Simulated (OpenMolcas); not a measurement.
**A workflow on NH (imidogen)**

Aim: a single-point energy (UHF/6-31G*), then the energy (CASSCF(4,4)/6-31G*), then a single-point energy (CASPT2(4,4)/6-31G*), then a single-point energy (SC-NEVPT2(4,4)/6-31G*), then the energy (MRCI(4,4)/6-31G*) of NH (imidogen). 

The calculation is run with OpenMolcas 26.06.

**What is known from experiment.**

Q: What is the bond length?
A: The isotope-independent Born–Oppenheimer equilibrium distance is 103.606721 ± 0.000013 pm, derived from a Dunham analysis of rotational and ro-vibrational data for NH, ¹⁵NH, ND and ¹⁵ND [1].

Q: What are the rotational constants of ¹⁵ND?
A: Millimetre and submillimetre-wave spectroscopy of a discharge in ¹⁵N₂, D₂ and argon, in a cell cooled by liquid nitrogen, gives B₀ = 261083.4809 ± 0.0096 MHz and B₁ = 253597.797 ± 0.024 MHz, with 1σ statistical errors [1]. Zero-point motion places B₀ about 1.4 % below the equilibrium constant, as half the step from B₀ to B₁ shows.

Q: How large is the spin-spin splitting?
A: For ¹⁵ND in v = 0, the same spectra give the electron spin-spin parameter λ₀ = 27544.852 ± 0.022 MHz [1]; the zero-field splitting D is 2λ.

Q: What are the hyperfine constants?
A: In v = 0 of ¹⁵ND, the Fermi contact constants b_F are −26.519 ± 0.020 MHz for ¹⁵N and −10.062 ± 0.021 MHz for D, and the dipolar constants c are 95.154 ± 0.056 MHz and 14.236 ± 0.078 MHz [1]. The deuterium quadrupole coupling eQq is 0.271 ± 0.093 MHz [1], so its 1σ error is about a third of the value.

Q: Where does NH emit?
A: A peak at 336.0 nm in the optical emission of an Ar/H₂/N₂ hollow cathode discharge is attributed, with reference to earlier work, to the A ³Π–X ³Σ⁻ band [2]. It is the position of an emission band, not a vertical excitation energy.

Sources

[1] "The rotational spectrum of $^{15}$ND. Isotopic-independent Dunham-type analysis of the imidogen radical" (2018, arXiv:1811.02370)
[2] "Generation of Ammonia in a Pulsed Hollow Cathode Discharge Operated in an Ar/H2/N2 Gas Mixture Detected by Fourier Transform Infrared" (2024, doi:10.1021/acssuschemeng.4c08054)

This is context; the session makes no direct comparison.

## 1. The structure to begin with

The species is NH (2 atoms), meant as a triplet with charge 0. As SMILES, `[NH]`. The N1–H2 distance was set to 1.295 Å, away from the relaxed value.

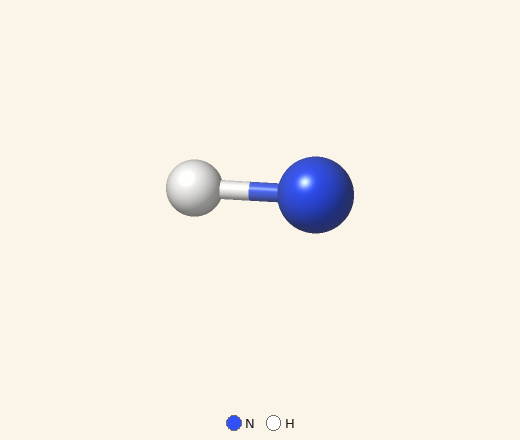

The structure, seen from a chosen angle (nitrogen blue, hydrogen white).

## 2. A single-point energy at UHF/6-31G(d) (spherical functions) (run 1)

Input file step1.input:

```
&GATEWAY
 BasLib=$CurrDir
 Coord
 2
 angstrom
 N        0.000000       0.000000      -0.259090
 H        0.000000       0.000000       1.036210
 Basis=6-31Gs
 Group=NoSym

&SEWARD

&SCF
 UHF
 Spin=3
 Scramble=0.25
 PrOrbitals=1 1
```

The basis set 6-31G* is read from a file made from the Basis Set Exchange's data (not shown).

Run with:

```console
$ export MOLCAS_MEM=1860
$ pymolcas step1.input > step1.log
```

Standard output:

```text
--- Start Module: gateway ---
[...]
--- Stop Module: gateway /rc=_RC_ALL_IS_WELL_ ---
--- Start Module: seward ---
[...]
      Basis functions           16
--- Stop Module: seward /rc=_RC_ALL_IS_WELL_ ---
--- Start Module: scf ---
[...]
       Convergence after  15 Iterations
[...]
::    Total SCF energy                                -54.9258607932
[...]
      Total spin, S                                     1.0244822976
[...]
      Total electronic charge=    8.000000
      Total            charge=   -0.000000
[...]
      Dipole Moment (debye):
      Origin of the operator (angstrom)=    0.0000    0.0000   -0.1721
                   X= -6.3929E-06               Y= -4.1437E-06               Z=  1.3932E+00           Total=  1.3932E+00
      Quadrupole Moment (debye*angstrom):
[...]
--- Stop Module: scf /rc=_RC_ALL_IS_WELL_ ---
[...]
```

Wall time 1.8 s (1 thread of Arm Neoverse V1, shared host); peak memory 0.37 GiB.

## 3. A single-point energy at CASSCF(4,4)/6-31G(d) (spherical functions) (run 2)

Input file step2.inp:

```
>>> EXPORT MOLCAS_PRINT=2

&GATEWAY
  BasLib=$CurrDir
  Coord
  2
  angstrom
  N        0.000000       0.000000      -0.259090
  H        0.000000       0.000000       1.036210
  Basis=6-31Gs
  Group=NoSym

&SEWARD

&RASSCF
  FileOrb=$CurrDir/step1.UnaOrb
  Spin=3
  Nactel=4 0 0
  Inactive=2
  Ras2=4
  OrbListing=Nothing
  OrbAppear=Compact
```

The basis set 6-31G* is read from a file made from the Basis Set Exchange's data (not shown).

Run with:

```console
$ export MOLCAS_MEM=1860
$ pymolcas step2.inp > step2.log
```

Standard output:

```text
--- Start Module: gateway ---
[...]
--- Stop Module: gateway /rc=_RC_ALL_IS_WELL_ ---
--- Start Module: seward ---
[...]
      Basis functions           16
--- Stop Module: seward /rc=_RC_ALL_IS_WELL_ ---
--- Start Module: rasscf ---
[...]
      Number of active orbitals                  4
[...]
      Spin quantum number                      1.0
[...]
      Active orbitals                            4
[...]
      Number of CSFs                            15
[...]
      Number of root(s) required                 1
[...]
      Convergence after 11 iterations
[...]
      printout of CI-coefficients larger than  0.05 for root  1
      energy=     -54.953926
      conf/sym  1111     Coeff  Weight
             1  2uu0  -0.97766 0.95582
             6  uduu   0.08319 0.00692
            10  uuud  -0.06792 0.00461
            15  0uu2   0.17420 0.03034
      Natural orbitals and occupation numbers for root  1
      sym 1:   1.925471   1.000000   1.000000   0.074529
      ************************************************************************************************************************
      *                                                    Final results                                                     *
[...]
::    RASSCF root number  1 Total energy:    -54.95392645
[...]
      Total electronic charge=    8.000000
      Total            charge=   -0.000000
[...]
      Dipole Moment (debye):
      Origin of the operator (angstrom)=    0.0000    0.0000   -0.1721
                   X= -1.3407E-06               Y=  3.6865E-06               Z=  1.2706E+00           Total=  1.2706E+00
      Quadrupole Moment (debye*angstrom):
[...]
--- Stop Module: rasscf /rc=_RC_ALL_IS_WELL_ ---
[...]
```

It took 1.8 s on 1 thread of Arm Neoverse V1, shared host; peak memory 0.37 GiB.

## 4. A single-point energy at CASPT2(4,4)/6-31G(d) (spherical functions) (run 3)

Input file step3.input:

```
&gateway
 baslib=$CurrDir
 coord
 2
 angstrom
 N        0.000000       0.000000      -0.259090
 H        0.000000       0.000000       1.036210
 basis=6-31Gs
 group=NoSym

&seward

&rasscf
 fileorb=$CurrDir/step2.RasOrb
 spin=3
 nactel=4 0 0
 inactive=2
 ras2=4
 orblisting=Nothing
 orbappear=Compact

&caspt2
 imaginary=0.1
 frozen=1
```

The basis set 6-31G* is read from a file made from the Basis Set Exchange's data (not shown).

Run with:

```console
$ export MOLCAS_MEM=1860
$ pymolcas step3.input > step3.log
```

Standard output:

```text
--- Start Module: gateway ---
[...]
--- Stop Module: gateway /rc=_RC_ALL_IS_WELL_ ---
[...]
      Basis functions           16
[...]
--- Start Module: rasscf ---
[...]
      Number of active orbitals                  4
[...]
      Spin quantum number                      1.0
[...]
      Active orbitals                            4
[...]
      Number of CSFs                            15
[...]
      Number of root(s) required                 1
[...]
      Convergence after  4 iterations
[...]
      printout of CI-coefficients larger than  0.05 for root  1
      energy=     -54.953926
      conf/sym  1111     Coeff  Weight
             1  2uu0  -0.97766 0.95582
             6  uduu   0.08319 0.00692
            10  uuud  -0.06792 0.00461
            15  0uu2   0.17420 0.03034
      Natural orbitals and occupation numbers for root  1
      sym 1:   1.925472   1.000000   1.000000   0.074528
      ************************************************************************************************************************
      *                                                    Final results                                                     *
[...]
::    RASSCF root number  1 Total energy:    -54.95392645
[...]
      Total electronic charge=    8.000000
      Total            charge=   -0.000000
[...]
      Dipole Moment (debye):
      Origin of the operator (angstrom)=    0.0000    0.0000   -0.1721
                   X= -2.8214E-07               Y=  7.7620E-07               Z=  1.2706E+00           Total=  1.2706E+00
      Quadrupole Moment (debye*angstrom):
[...]
--- Stop Module: rasscf /rc=_RC_ALL_IS_WELL_ ---
--- Start Module: caspt2 ---
[...]
 ###    WARNING: User changed nr of frozen orbitals.                         ###
 ###############################################################################
[...]
      E2 (Variational):          -0.0872988924
      Total energy:             -55.0412253384
[...]
      Reference weight:           0.97350
[...]
::    CASPT2 Root  1     Total energy:    -55.04122534
[...]
--- Stop Module: caspt2 /rc=_RC_ALL_IS_WELL_ ---
[...]
```

Wall time 1.7 s (1 thread of Arm Neoverse V1, shared host); peak memory 0.37 GiB.

## 5. The energy at SC-NEVPT2(4,4)/6-31G(d) (spherical functions) (run 4)

Input file step4.input:

```
&gateway
 baslib=$CurrDir
 coord
 2
 angstrom
 N        0.000000       0.000000      -0.259090
 H        0.000000       0.000000       1.036210
 basis=6-31Gs
 group=NoSym

&seward

&rasscf
 fileorb=$CurrDir/step2.RasOrb
 spin=3
 nactel=4 0 0
 inactive=2
 ras2=4
 orblisting=Nothing
 orbappear=Compact

&caspt2
 sc-nevpt2
 frozen=1
```

The basis set 6-31G* is read from a file made from the Basis Set Exchange's data (not shown).

Run with:

```console
$ export MOLCAS_MEM=1860
$ pymolcas step4.input > step4.log
```

Standard output:

```text
--- Start Module: gateway ---
[...]
--- Stop Module: gateway /rc=_RC_ALL_IS_WELL_ ---
[...]
      Basis functions           16
[...]
--- Start Module: rasscf ---
[...]
      Number of active orbitals                  4
[...]
      Spin quantum number                      1.0
[...]
      Active orbitals                            4
[...]
      Number of CSFs                            15
[...]
      Number of root(s) required                 1
[...]
      Convergence after  4 iterations
[...]
      printout of CI-coefficients larger than  0.05 for root  1
      energy=     -54.953926
      conf/sym  1111     Coeff  Weight
             1  2uu0  -0.97766 0.95582
             6  uduu   0.08319 0.00692
            10  uuud  -0.06792 0.00461
            15  0uu2   0.17420 0.03034
      Natural orbitals and occupation numbers for root  1
      sym 1:   1.925472   1.000000   1.000000   0.074528
      ************************************************************************************************************************
      *                                                    Final results                                                     *
[...]
::    RASSCF root number  1 Total energy:    -54.95392645
[...]
      Total electronic charge=    8.000000
      Total            charge=   -0.000000
[...]
      Dipole Moment (debye):
      Origin of the operator (angstrom)=    0.0000    0.0000   -0.1721
                   X= -2.8214E-07               Y=  7.7620E-07               Z=  1.2706E+00           Total=  1.2706E+00
      Quadrupole Moment (debye*angstrom):
[...]
--- Stop Module: rasscf /rc=_RC_ALL_IS_WELL_ ---
--- Start Module: caspt2 ---
[...]
 ###    WARNING: User changed nr of frozen orbitals.                         ###
 ###############################################################################
[...]
      E2 (Variational):          -0.0849106042
[...]
      E2 (Variational):          -0.0845171706
      Total energy:             -55.0384436165
[...]
      Reference weight:           0.97495
[...]
::    SC-NEVPT2 Root  1     Total energy:    -55.03844362
[...]
--- Stop Module: caspt2 /rc=_RC_ALL_IS_WELL_ ---
[...]
```

It took 1.7 s on 1 thread of Arm Neoverse V1, shared host; peak memory 0.37 GiB.

## 6. The energy at MRCI(4,4)/6-31G(d) (spherical functions) (run 5)

Input file step5.input:

```
>>> EXPORT MOLCAS_PRINT=2

&GATEWAY
  BasLib
  $CurrDir
  Coord
  2
  angstrom
  N        0.000000       0.000000      -0.259090
  H        0.000000       0.000000       1.036210
  Basis
  6-31Gs
  Group
  NoSym

&SEWARD

&RASSCF
  FileOrb
  $CurrDir/step2.RasOrb
  Spin
  3
  Nactel
  4 0 0
  Inactive
  2
  Ras2
  4
  OrbListing
  Nothing
  OrbAppear
  Compact

&MOTRA
  LumOrb
  Frozen
  1

&GUGA
  Electrons
  6
  Spin
  3
  Inactive
  1
  Active
  4
  CIAll
  1

&MRCI
  SDCI
```

The basis set 6-31G* is read from a file made from the Basis Set Exchange's data (not shown).

Run with:

```console
$ export MOLCAS_MEM=1860
$ pymolcas step5.input > step5.log
```

Standard output:

```text
--- Start Module: gateway ---
[...]
--- Stop Module: gateway /rc=_RC_ALL_IS_WELL_ ---
[...]
      Basis functions           16
[...]
      Number of active orbitals                  4
[...]
      Spin quantum number                      1.0
[...]
      Active orbitals                            4
[...]
      Number of CSFs                            15
[...]
      Number of root(s) required                 1
[...]
      Convergence after  4 iterations
[...]
      printout of CI-coefficients larger than  0.05 for root  1
      energy=     -54.953926
      conf/sym  1111     Coeff  Weight
             1  2uu0  -0.97766 0.95582
             6  uduu   0.08319 0.00692
            10  uuud  -0.06792 0.00461
            15  0uu2   0.17420 0.03034
      Natural orbitals and occupation numbers for root  1
      sym 1:   1.925472   1.000000   1.000000   0.074528
      ************************************************************************************************************************
      *                                                    Final results                                                     *
[...]
::    RASSCF root number  1 Total energy:    -54.95392645
[...]
      Dipole Moment (debye):
      Origin of the operator (angstrom)=    0.0000    0.0000   -0.1721
                   X= -2.8214E-07               Y=  7.7620E-07               Z=  1.2706E+00           Total=  1.2706E+00
      Quadrupole Moment (debye*angstrom):
[...]
      *** WARNING: Default frozen orbitals is overwritten by user input.
      *** Default values:   1
[...]
--- Start Module: guga ---
[...]
--- Stop Module: guga /rc=_RC_ALL_IS_WELL_ ---
--- Start Module: mrci ---
[...]
       (But an ACPF correction will be computed)
       USE THE DEFAULT ACPF G-VALUE GFAC=  0.33333333333333331
[...]
                      CI ENERGY:   -55.05296384
[...]
                ACPF CORRECTION:    -0.00234323
[...]
      Total electronic charge=    8.000000
      Total            charge=   -0.000000
[...]
     ACPF CORRECTION:     -0.00234323
[...]
  CI State   1     Total energy:    -55.05296384     QDav:     -0.00355692     QACPF:     -0.00234323
[...]
--- Stop Module: mrci /rc=_RC_ALL_IS_WELL_ ---
[...]
```

It took 1.9 s on 1 thread of Arm Neoverse V1, shared host; peak memory 0.37 GiB.

## 7. What came out

```
                                                    quantity         value
                             run 1, UHF/6-31G*: total energy  -54.92586 Eh
                            run 1, UHF/6-31G*: dipole moment        1.39 D
       run 1, UHF/6-31G*: HOMO energy (highest over α and β)     -12.78 eV
        run 1, UHF/6-31G*: LUMO energy (lowest over α and β)       4.18 eV
                                     run 1, UHF/6-31G*: ⟨S²⟩         2.074
                     run 2, CASSCF(4,4)/6-31G*: total energy  -54.95393 Eh
   run 2, CASSCF(4,4)/6-31G*: dipole moment (CASSCF density)        1.27 D
                     run 3, CASPT2(4,4)/6-31G*: total energy  -55.04123 Eh
   run 3, CASPT2(4,4)/6-31G*: dipole moment (CASSCF density)        1.27 D
                  run 4, SC-NEVPT2(4,4)/6-31G*: total energy  -55.03844 Eh
run 4, SC-NEVPT2(4,4)/6-31G*: dipole moment (CASSCF density)        1.27 D
                       run 5, MRCI(4,4)/6-31G*: total energy  -55.05296 Eh
     run 5, MRCI(4,4)/6-31G*: dipole moment (CASSCF density)        1.27 D
```
